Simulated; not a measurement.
# Mg₂ (triplet): PBE, BLYP, r2SCAN over a scan of the distance Mg1–Mg2, aug-cc-pVTZ

How well do these functionals follow the top wave-function level for Mg₂ (triplet) over a scan of the distance Mg1–Mg2?

The runs use an electronic-structure code, Gaussian basis; aug-cc-pVTZ, all electrons in the functionals.

To be run: PBE, BLYP, r2SCAN, at 2.231 Å; 2.524 Å; 2.766 Å; 3.002 Å; 3.428 Å; 3.861 Å; 4.424 Å; 5.195 Å; 6.204 Å; 7.429 Å; 9.483 Å.

25 further runs of the same task are left out: 5 for a known fault of the program, 16 that didn't finish, 4 set aside as unsound or not needed.

## (1) What is computed

The geometry derives from a PBE0/def2-TZVP stationary point (not a proven minimum). One bond is set to the value named and the two fragments are kept rigid.

2 atoms, charge 0, spin multiplicity 3.

Atoms are counted from 1 here; the program's logs count them from 0.

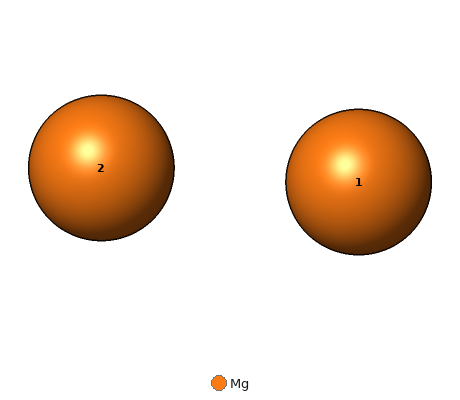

The structure; magnesium orange; atoms are numbered from 1 in the order of the file.

No dispersion term is added.

The geometry shown and the zero of energy belong to the point 2.766 Å. The yardstick, FCI, and other wave-function levels (R restricted, U unrestricted, valence and pair active spaces) come from earlier runs.

## (2) PBE, 2.231 Å

The input, in.yaml:

```yaml
crystal:
  periodic: [false, false, false]
  atoms:
    - {symbol: Mg, position_ang: [0.000000, 0.000000, 0.000000]}
    - {symbol: Mg, position_ang: [0.000000, 0.000000, 2.231000]}
basis:
  gaussian: {orbitals: aug-cc-pVTZ}
magnetization: {spin_polarized: true, initial_magnetization: 2}
hamiltonian: {xc: {name: PBE}}
output: {orbitals: {seedname: orbitals}}
```

On the command line:

```sh
$ dft run in.yaml --threads 1 --pin off --events-out ev --progress --plain --max-ram 2393MiB
```

Standard output, shortened:

```text
Functional definition: PBE
  name "PBE"
  cite "Perdew, Burke & Ernzerhof, Phys. Rev. Lett. 77, 3865 (1996) doi:10.1103/PhysRevLett.77.3865"
  parent pbe
[...]
696 factors; their error is unknown
[...]
mean field -10879.69533635 eV, -399.8214290885 hartree, gradient 1.8e-6 eV, S^2 2.010104; 7 other end points of the search recorded, 0 dependent functions left out
reference -10879.69538510 eV, -399.8214308800 hartree; 13, 11 occupied and 87, 89 virtual orbitals, 696 factors
Total energy: -10879.69538510 eV, -399.8214308800 hartree
```

It took 11 s on 1 thread of Arm Neoverse V1, shared host.

From the report: ⟨S²⟩ of the determinant 2.010 (pure triplet: 2.00).

## (3) PBE, 2.524 Å

in.yaml, as its differences from that of step 2:

```diff
@@ -4,3 +4,3 @@
     - {symbol: Mg, position_ang: [0.000000, 0.000000, 0.000000]}
-    - {symbol: Mg, position_ang: [0.000000, 0.000000, 2.231000]}
+    - {symbol: Mg, position_ang: [0.000000, 0.000000, 2.524000]}
 basis:
```

Launched as before.

Standard output, shortened:

```text
Functional definition: PBE
  name "PBE"
  cite "Perdew, Burke & Ernzerhof, Phys. Rev. Lett. 77, 3865 (1996) doi:10.1103/PhysRevLett.77.3865"
  parent pbe
[...]
696 factors; their error is unknown
[...]
mean field -10880.33699635 eV, -399.8450096587 hartree, gradient 5.8e-6 eV, S^2 2.012688; 6 other end points of the search recorded, 0 dependent functions left out
reference -10880.33704933 eV, -399.8450116057 hartree; 13, 11 occupied and 87, 89 virtual orbitals, 696 factors
Total energy: -10880.33704933 eV, -399.8450116057 hartree
```

It took 9.5 s on 1 thread of Arm Neoverse V1, shared host.

From the report: ⟨S²⟩ of the determinant 2.013 (pure triplet: 2.00).

## (4) PBE, 2.766 Å

in.yaml, as its differences from that of step 3:

```diff
@@ -4,3 +4,3 @@
     - {symbol: Mg, position_ang: [0.000000, 0.000000, 0.000000]}
-    - {symbol: Mg, position_ang: [0.000000, 0.000000, 2.524000]}
+    - {symbol: Mg, position_ang: [0.000000, 0.000000, 2.765800]}
 basis:
```

The command is unchanged.

Standard output, shortened:

```text
Functional definition: PBE
  name "PBE"
  cite "Perdew, Burke & Ernzerhof, Phys. Rev. Lett. 77, 3865 (1996) doi:10.1103/PhysRevLett.77.3865"
  parent pbe
[...]
696 factors; their error is unknown
[...]
mean field -10880.46033864 eV, -399.8495424042 hartree, gradient 6.7e-6 eV, S^2 2.014971; 6 other end points of the search recorded, 0 dependent functions left out
reference -10880.46039493 eV, -399.8495444726 hartree; 13, 11 occupied and 87, 89 virtual orbitals, 696 factors
Total energy: -10880.46039493 eV, -399.8495444726 hartree
```

Run time: 10 s. Hardware: 1 thread of Arm Neoverse V1, shared host.

From the report: ⟨S²⟩ of the determinant 2.015 (pure triplet: 2.00).

## (5) PBE, 3.002 Å

in.yaml, as its differences from that of step 4:

```diff
@@ -4,3 +4,3 @@
     - {symbol: Mg, position_ang: [0.000000, 0.000000, 0.000000]}
-    - {symbol: Mg, position_ang: [0.000000, 0.000000, 2.765800]}
+    - {symbol: Mg, position_ang: [0.000000, 0.000000, 3.002000]}
 basis:
```

Same command.

Standard output, shortened:

```text
Functional definition: PBE
  name "PBE"
  cite "Perdew, Burke & Ernzerhof, Phys. Rev. Lett. 77, 3865 (1996) doi:10.1103/PhysRevLett.77.3865"
  parent pbe
[...]
696 factors; their error is unknown
[...]
mean field -10880.39862213 eV, -399.8472743643 hartree, gradient 7.2e-6 eV, S^2 2.017070; 7 other end points of the search recorded, 0 dependent functions left out
reference -10880.39868138 eV, -399.8472765415 hartree; 13, 11 occupied and 87, 89 virtual orbitals, 696 factors
Total energy: -10880.39868138 eV, -399.8472765415 hartree
```

Run time: 14 s. Hardware: 1 thread of Arm Neoverse V1, shared host.

From the report: ⟨S²⟩ of the determinant 2.017 (pure triplet: 2.00).

From 2.766 Å: +6.0 kJ/mol.

## (6) PBE, 3.428 Å

in.yaml, as its differences from that of step 5:

```diff
@@ -4,3 +4,3 @@
     - {symbol: Mg, position_ang: [0.000000, 0.000000, 0.000000]}
-    - {symbol: Mg, position_ang: [0.000000, 0.000000, 3.002000]}
+    - {symbol: Mg, position_ang: [0.000000, 0.000000, 3.428000]}
 basis:
```

Launched as before.

Standard output, shortened:

```text
Functional definition: PBE
  name "PBE"
  cite "Perdew, Burke & Ernzerhof, Phys. Rev. Lett. 77, 3865 (1996) doi:10.1103/PhysRevLett.77.3865"
  parent pbe
[...]
696 factors; their error is unknown
[...]
mean field -10880.19035246 eV, -399.8396205951 hartree, gradient 8.4e-7 eV, S^2 2.001309; 7 other end points of the search recorded, 0 dependent functions left out
reference -10880.19041291 eV, -399.8396228166 hartree; 13, 11 occupied and 87, 89 virtual orbitals, 696 factors
Total energy: -10880.19041291 eV, -399.8396228166 hartree
```

Run time: 17 s. Hardware: 1 thread of Arm Neoverse V1, shared host.

From the report: ⟨S²⟩ of the determinant 2.001 (pure triplet: 2.00).

From 2.766 Å: +26.0 kJ/mol.

## (7) PBE, 3.861 Å

in.yaml, as its differences from that of step 6:

```diff
@@ -4,3 +4,3 @@
     - {symbol: Mg, position_ang: [0.000000, 0.000000, 0.000000]}
-    - {symbol: Mg, position_ang: [0.000000, 0.000000, 3.428000]}
+    - {symbol: Mg, position_ang: [0.000000, 0.000000, 3.861000]}
 basis:
```

Launched as before.

Standard output, shortened:

```text
Functional definition: PBE
  name "PBE"
  cite "Perdew, Burke & Ernzerhof, Phys. Rev. Lett. 77, 3865 (1996) doi:10.1103/PhysRevLett.77.3865"
  parent pbe
[...]
696 factors; their error is unknown
[...]
mean field -10879.96208122 eV, -399.8312317818 hartree, gradient 7.2e-6 eV, S^2 2.001674; 13 other end points of the search recorded, 0 dependent functions left out
reference -10879.96213942 eV, -399.8312339206 hartree; 13, 11 occupied and 87, 89 virtual orbitals, 696 factors
Total energy: -10879.96213942 eV, -399.8312339206 hartree
```

It took 21 s on 1 thread of Arm Neoverse V1, shared host.

From the report: ⟨S²⟩ of the determinant 2.002 (pure triplet: 2.00).

From 2.766 Å: +48.1 kJ/mol.

## (8) PBE, 4.424 Å

in.yaml, as its differences from that of step 7:

```diff
@@ -4,3 +4,3 @@
     - {symbol: Mg, position_ang: [0.000000, 0.000000, 0.000000]}
-    - {symbol: Mg, position_ang: [0.000000, 0.000000, 3.861000]}
+    - {symbol: Mg, position_ang: [0.000000, 0.000000, 4.424000]}
 basis:
```

Launched as before.

Standard output, shortened:

```text
Functional definition: PBE
  name "PBE"
  cite "Perdew, Burke & Ernzerhof, Phys. Rev. Lett. 77, 3865 (1996) doi:10.1103/PhysRevLett.77.3865"
  parent pbe
[...]
696 factors; their error is unknown
[...]
mean field -10879.66658110 eV, -399.8203723527 hartree, gradient 6.2e-6 eV, S^2 2.002258; 18 other end points of the search recorded, 0 dependent functions left out
reference -10879.66663885 eV, -399.8203744748 hartree; 13, 11 occupied and 87, 89 virtual orbitals, 696 factors
Total energy: -10879.66663885 eV, -399.8203744748 hartree
```

Run time: 27 s. Hardware: 1 thread of Arm Neoverse V1, shared host.

From the report: ⟨S²⟩ of the determinant 2.002 (pure triplet: 2.00).

From 2.766 Å: +76.6 kJ/mol.

## (9) PBE, 5.195 Å

in.yaml, as its differences from that of step 8:

```diff
@@ -4,3 +4,3 @@
     - {symbol: Mg, position_ang: [0.000000, 0.000000, 0.000000]}
-    - {symbol: Mg, position_ang: [0.000000, 0.000000, 4.424000]}
+    - {symbol: Mg, position_ang: [0.000000, 0.000000, 5.195000]}
 basis:
```

Same command.

Standard output, shortened:

```text
Functional definition: PBE
  name "PBE"
  cite "Perdew, Burke & Ernzerhof, Phys. Rev. Lett. 77, 3865 (1996) doi:10.1103/PhysRevLett.77.3865"
  parent pbe
[...]
696 factors; their error is unknown
[...]
mean field -10879.35955643 eV, -399.8090894039 hartree, gradient 2.1e-6 eV, S^2 2.002527; 18 other end points of the search recorded, 0 dependent functions left out
reference -10879.35961757 eV, -399.8090916507 hartree; 13, 11 occupied and 87, 89 virtual orbitals, 696 factors
Total energy: -10879.35961757 eV, -399.8090916507 hartree
```

It took 31 s on 1 thread of Arm Neoverse V1, shared host.

From the report: ⟨S²⟩ of the determinant 2.003 (pure triplet: 2.00).

From 2.766 Å: +106.2 kJ/mol.

## (10) PBE, 6.204 Å

in.yaml, as its differences from that of step 9:

```diff
@@ -4,3 +4,3 @@
     - {symbol: Mg, position_ang: [0.000000, 0.000000, 0.000000]}
-    - {symbol: Mg, position_ang: [0.000000, 0.000000, 5.195000]}
+    - {symbol: Mg, position_ang: [0.000000, 0.000000, 6.204000]}
 basis:
```

Launched as before.

Standard output, shortened:

```text
Functional definition: PBE
  name "PBE"
  cite "Perdew, Burke & Ernzerhof, Phys. Rev. Lett. 77, 3865 (1996) doi:10.1103/PhysRevLett.77.3865"
  parent pbe
[...]
696 factors; their error is unknown
[...]
mean field -10879.18938121 eV, -399.8028355801 hartree, gradient 3.0e-6 eV, S^2 2.000527; 19 other end points of the search recorded, 0 dependent functions left out
reference -10879.18944131 eV, -399.8028377886 hartree; 13, 11 occupied and 87, 89 virtual orbitals, 696 factors
Total energy: -10879.18944131 eV, -399.8028377886 hartree
```

It took 35 s on 1 thread of Arm Neoverse V1, shared host.

From the report: ⟨S²⟩ of the determinant 2.001 (pure triplet: 2.00).

From 2.766 Å: +122.6 kJ/mol.

## (11) PBE, 7.429 Å

in.yaml, as its differences from that of step 10:

```diff
@@ -4,3 +4,3 @@
     - {symbol: Mg, position_ang: [0.000000, 0.000000, 0.000000]}
-    - {symbol: Mg, position_ang: [0.000000, 0.000000, 6.204000]}
+    - {symbol: Mg, position_ang: [0.000000, 0.000000, 7.429000]}
 basis:
```

The command is unchanged.

Standard output, shortened:

```text
Functional definition: PBE
  name "PBE"
  cite "Perdew, Burke & Ernzerhof, Phys. Rev. Lett. 77, 3865 (1996) doi:10.1103/PhysRevLett.77.3865"
  parent pbe
[...]
696 factors; their error is unknown
[...]
mean field -10879.16490198 eV, -399.8019359849 hartree, gradient 5.1e-6 eV, S^2 2.000039; 15 other end points of the search recorded, 0 dependent functions left out
reference -10879.16496538 eV, -399.8019383147 hartree; 13, 11 occupied and 87, 89 virtual orbitals, 696 factors
Total energy: -10879.16496538 eV, -399.8019383147 hartree
```

It took 36 s on 1 thread of Arm Neoverse V1, shared host.

From the report: ⟨S²⟩ of the determinant 2.000 (pure triplet: 2.00).

From 2.766 Å: +125.0 kJ/mol.

## (12) PBE, 9.483 Å

in.yaml, as its differences from that of step 11:

```diff
@@ -4,3 +4,3 @@
     - {symbol: Mg, position_ang: [0.000000, 0.000000, 0.000000]}
-    - {symbol: Mg, position_ang: [0.000000, 0.000000, 7.429000]}
+    - {symbol: Mg, position_ang: [0.000000, 0.000000, 9.483000]}
 basis:
```

The command is unchanged.

Standard output, shortened:

```text
Functional definition: PBE
  name "PBE"
  cite "Perdew, Burke & Ernzerhof, Phys. Rev. Lett. 77, 3865 (1996) doi:10.1103/PhysRevLett.77.3865"
  parent pbe
[...]
696 factors; their error is unknown
[...]
mean field -10879.15872924 eV, -399.8017091409 hartree, gradient 7.9e-6 eV, S^2 2.000024; 16 other end points of the search recorded, 0 dependent functions left out
reference -10879.15879828 eV, -399.8017116781 hartree; 13, 11 occupied and 87, 89 virtual orbitals, 696 factors
Total energy: -10879.15879828 eV, -399.8017116781 hartree
```

Wall time 38 s (1 thread of Arm Neoverse V1, shared host).

From the report: ⟨S²⟩ of the determinant 2.000 (pure triplet: 2.00).

From 2.766 Å: +125.6 kJ/mol.

## (13) BLYP, 2.231 Å

The input, in.yaml:

```yaml
crystal:
  periodic: [false, false, false]
  atoms:
    - {symbol: Mg, position_ang: [0.000000, 0.000000, 0.000000]}
    - {symbol: Mg, position_ang: [0.000000, 0.000000, 2.231000]}
basis:
  gaussian: {orbitals: aug-cc-pVTZ}
magnetization: {spin_polarized: true, initial_magnetization: 2}
hamiltonian: {xc: {name: BLYP}}
```

Same command.

Standard output, shortened:

```text
Functional definition: BLYP
  name "BLYP"
  cite "Becke, Phys. Rev. A 38, 3098 (1988) doi:10.1103/PhysRevA.38.3098"
  cite "Lee, Yang & Parr, Phys. Rev. B 37, 785 (1988) doi:10.1103/PhysRevB.37.785"
[...]
696 factors; their error is unknown
[...]
mean field -10886.63029404 eV, -400.0762840829 hartree, gradient 5.1e-6 eV, S^2 2.006032; 6 other end points of the search recorded, 0 dependent functions left out
reference -10886.63054974 eV, -400.0762934796 hartree; 13, 11 occupied and 87, 89 virtual orbitals, 696 factors
Total energy: -10886.63054974 eV, -400.0762934796 hartree
```

It took 11 s on 1 thread of Arm Neoverse V1, shared host.

From the report: ⟨S²⟩ of the determinant 2.006 (pure triplet: 2.00).

## (14) BLYP, 2.524 Å

in.yaml, as its differences from that of step 13:

```diff
@@ -4,3 +4,3 @@
     - {symbol: Mg, position_ang: [0.000000, 0.000000, 0.000000]}
-    - {symbol: Mg, position_ang: [0.000000, 0.000000, 2.231000]}
+    - {symbol: Mg, position_ang: [0.000000, 0.000000, 2.524000]}
 basis:
```

Same command.

Standard output, shortened:

```text
Functional definition: BLYP
  name "BLYP"
  cite "Becke, Phys. Rev. A 38, 3098 (1988) doi:10.1103/PhysRevA.38.3098"
  cite "Lee, Yang & Parr, Phys. Rev. B 37, 785 (1988) doi:10.1103/PhysRevB.37.785"
[...]
696 factors; their error is unknown
[...]
mean field -10887.26621482 eV, -400.0996537404 hartree, gradient 4.4e-6 eV, S^2 2.007552; 6 other end points of the search recorded, 0 dependent functions left out
reference -10887.26648067 eV, -400.0996635104 hartree; 13, 11 occupied and 87, 89 virtual orbitals, 696 factors
Total energy: -10887.26648067 eV, -400.0996635104 hartree
```

Wall time 11 s (1 thread of Arm Neoverse V1, shared host).

From the report: ⟨S²⟩ of the determinant 2.008 (pure triplet: 2.00).

## (15) BLYP, 2.766 Å

in.yaml, as its differences from that of step 14:

```diff
@@ -4,3 +4,3 @@
     - {symbol: Mg, position_ang: [0.000000, 0.000000, 0.000000]}
-    - {symbol: Mg, position_ang: [0.000000, 0.000000, 2.524000]}
+    - {symbol: Mg, position_ang: [0.000000, 0.000000, 2.765800]}
 basis:
```

The command is unchanged.

Standard output, shortened:

```text
Functional definition: BLYP
  name "BLYP"
  cite "Becke, Phys. Rev. A 38, 3098 (1988) doi:10.1103/PhysRevA.38.3098"
  cite "Lee, Yang & Parr, Phys. Rev. B 37, 785 (1988) doi:10.1103/PhysRevB.37.785"
[...]
696 factors; their error is unknown
[...]
mean field -10887.39624793 eV, -400.1044323692 hartree, gradient 4.2e-6 eV, S^2 2.008802; 6 other end points of the search recorded, 0 dependent functions left out
reference -10887.39652142 eV, -400.1044424199 hartree; 13, 11 occupied and 87, 89 virtual orbitals, 696 factors
Total energy: -10887.39652142 eV, -400.1044424199 hartree
```

Wall time 14 s (1 thread of Arm Neoverse V1, shared host).

From the report: ⟨S²⟩ of the determinant 2.009 (pure triplet: 2.00).

## (16) BLYP, 3.002 Å

in.yaml, as its differences from that of step 15:

```diff
@@ -4,3 +4,3 @@
     - {symbol: Mg, position_ang: [0.000000, 0.000000, 0.000000]}
-    - {symbol: Mg, position_ang: [0.000000, 0.000000, 2.765800]}
+    - {symbol: Mg, position_ang: [0.000000, 0.000000, 3.002000]}
 basis:
```

Same command.

Standard output, shortened:

```text
Functional definition: BLYP
  name "BLYP"
  cite "Becke, Phys. Rev. A 38, 3098 (1988) doi:10.1103/PhysRevA.38.3098"
  cite "Lee, Yang & Parr, Phys. Rev. B 37, 785 (1988) doi:10.1103/PhysRevB.37.785"
[...]
696 factors; their error is unknown
[...]
mean field -10887.34960952 eV, -400.1027184391 hartree, gradient 7.2e-6 eV, S^2 2.009934; 11 other end points of the search recorded, 0 dependent functions left out
reference -10887.34988974 eV, -400.1027287373 hartree; 13, 11 occupied and 87, 89 virtual orbitals, 696 factors
Total energy: -10887.34988974 eV, -400.1027287373 hartree
```

It took 23 s on 1 thread of Arm Neoverse V1, shared host.

From the report: ⟨S²⟩ of the determinant 2.010 (pure triplet: 2.00).

From 2.766 Å: +4.5 kJ/mol.

## (17) BLYP, 3.428 Å

in.yaml, as its differences from that of step 16:

```diff
@@ -4,3 +4,3 @@
     - {symbol: Mg, position_ang: [0.000000, 0.000000, 0.000000]}
-    - {symbol: Mg, position_ang: [0.000000, 0.000000, 3.002000]}
+    - {symbol: Mg, position_ang: [0.000000, 0.000000, 3.428000]}
 basis:
```

Launched as before.

Standard output, shortened:

```text
Functional definition: BLYP
  name "BLYP"
  cite "Becke, Phys. Rev. A 38, 3098 (1988) doi:10.1103/PhysRevA.38.3098"
  cite "Lee, Yang & Parr, Phys. Rev. B 37, 785 (1988) doi:10.1103/PhysRevB.37.785"
[...]
696 factors; their error is unknown
[...]
mean field -10887.20297222 eV, -400.0973296180 hartree, gradient 1.7e-6 eV, S^2 2.002001; 9 other end points of the search recorded, 0 dependent functions left out
reference -10887.20326656 eV, -400.0973404345 hartree; 13, 11 occupied and 87, 89 virtual orbitals, 696 factors
Total energy: -10887.20326656 eV, -400.0973404345 hartree
```

Wall time 19 s (1 thread of Arm Neoverse V1, shared host).

From the report: ⟨S²⟩ of the determinant 2.002 (pure triplet: 2.00).

From 2.766 Å: +18.6 kJ/mol.

## (18) BLYP, 3.861 Å

in.yaml, as its differences from that of step 17:

```diff
@@ -4,3 +4,3 @@
     - {symbol: Mg, position_ang: [0.000000, 0.000000, 0.000000]}
-    - {symbol: Mg, position_ang: [0.000000, 0.000000, 3.428000]}
+    - {symbol: Mg, position_ang: [0.000000, 0.000000, 3.861000]}
 basis:
```

Launched as before.

Standard output, shortened:

```text
Functional definition: BLYP
  name "BLYP"
  cite "Becke, Phys. Rev. A 38, 3098 (1988) doi:10.1103/PhysRevA.38.3098"
  cite "Lee, Yang & Parr, Phys. Rev. B 37, 785 (1988) doi:10.1103/PhysRevB.37.785"
[...]
696 factors; their error is unknown
[...]
mean field -10887.00614558 eV, -400.0900963722 hartree, gradient 5.0e-6 eV, S^2 2.002153; 17 other end points of the search recorded, 0 dependent functions left out
reference -10887.00644117 eV, -400.0901072351 hartree; 13, 11 occupied and 87, 89 virtual orbitals, 696 factors
Total energy: -10887.00644117 eV, -400.0901072351 hartree
```

Run time: 35 s. Hardware: 1 thread of Arm Neoverse V1, shared host.

From the report: ⟨S²⟩ of the determinant 2.002 (pure triplet: 2.00).

From 2.766 Å: +37.6 kJ/mol.

## (19) BLYP, 4.424 Å

in.yaml, as its differences from that of step 18:

```diff
@@ -4,3 +4,3 @@
     - {symbol: Mg, position_ang: [0.000000, 0.000000, 0.000000]}
-    - {symbol: Mg, position_ang: [0.000000, 0.000000, 3.861000]}
+    - {symbol: Mg, position_ang: [0.000000, 0.000000, 4.424000]}
 basis:
```

Launched as before.

Standard output, shortened:

```text
Functional definition: BLYP
  name "BLYP"
  cite "Becke, Phys. Rev. A 38, 3098 (1988) doi:10.1103/PhysRevA.38.3098"
  cite "Lee, Yang & Parr, Phys. Rev. B 37, 785 (1988) doi:10.1103/PhysRevB.37.785"
[...]
696 factors; their error is unknown
[...]
mean field -10886.75466070 eV, -400.0808544734 hartree, gradient 8.5e-6 eV, S^2 2.002292; 17 other end points of the search recorded, 0 dependent functions left out
reference -10886.75496564 eV, -400.0808656796 hartree; 13, 11 occupied and 87, 89 virtual orbitals, 696 factors
Total energy: -10886.75496564 eV, -400.0808656796 hartree
```

Wall time 36 s (1 thread of Arm Neoverse V1, shared host).

From the report: ⟨S²⟩ of the determinant 2.002 (pure triplet: 2.00).

From 2.766 Å: +61.9 kJ/mol.

## (20) BLYP, 5.195 Å

in.yaml, as its differences from that of step 19:

```diff
@@ -4,3 +4,3 @@
     - {symbol: Mg, position_ang: [0.000000, 0.000000, 0.000000]}
-    - {symbol: Mg, position_ang: [0.000000, 0.000000, 4.424000]}
+    - {symbol: Mg, position_ang: [0.000000, 0.000000, 5.195000]}
 basis:
```

Same command.

Standard output, shortened:

```text
Functional definition: BLYP
  name "BLYP"
  cite "Becke, Phys. Rev. A 38, 3098 (1988) doi:10.1103/PhysRevA.38.3098"
  cite "Lee, Yang & Parr, Phys. Rev. B 37, 785 (1988) doi:10.1103/PhysRevB.37.785"
[...]
696 factors; their error is unknown
[...]
mean field -10886.49775109 eV, -400.0714132192 hartree, gradient 1.5e-7 eV, S^2 2.002264; 18 other end points of the search recorded, 0 dependent functions left out
reference -10886.49807575 eV, -400.0714251504 hartree; 13, 11 occupied and 87, 89 virtual orbitals, 696 factors
Total energy: -10886.49807575 eV, -400.0714251504 hartree
```

Wall time 34 s (1 thread of Arm Neoverse V1, shared host).

From the report: ⟨S²⟩ of the determinant 2.002 (pure triplet: 2.00).

From 2.766 Å: +86.7 kJ/mol.

## (21) BLYP, 6.204 Å

in.yaml, as its differences from that of step 20:

```diff
@@ -4,3 +4,3 @@
     - {symbol: Mg, position_ang: [0.000000, 0.000000, 0.000000]}
-    - {symbol: Mg, position_ang: [0.000000, 0.000000, 5.195000]}
+    - {symbol: Mg, position_ang: [0.000000, 0.000000, 6.204000]}
 basis:
```

The command is unchanged.

Standard output, shortened:

```text
Functional definition: BLYP
  name "BLYP"
  cite "Becke, Phys. Rev. A 38, 3098 (1988) doi:10.1103/PhysRevA.38.3098"
  cite "Lee, Yang & Parr, Phys. Rev. B 37, 785 (1988) doi:10.1103/PhysRevB.37.785"
[...]
696 factors; their error is unknown
[...]
mean field -10886.33659335 eV, -400.0654907817 hartree, gradient 1.4e-6 eV, S^2 2.000955; 14 other end points of the search recorded, 0 dependent functions left out
reference -10886.33692604 eV, -400.0655030077 hartree; 13, 11 occupied and 87, 89 virtual orbitals, 696 factors
Total energy: -10886.33692604 eV, -400.0655030077 hartree
```

Wall time 46 s (1 thread of Arm Neoverse V1, shared host).

From the report: ⟨S²⟩ of the determinant 2.001 (pure triplet: 2.00).

From 2.766 Å: +102.2 kJ/mol.

(Continued in part 2 of 2.)
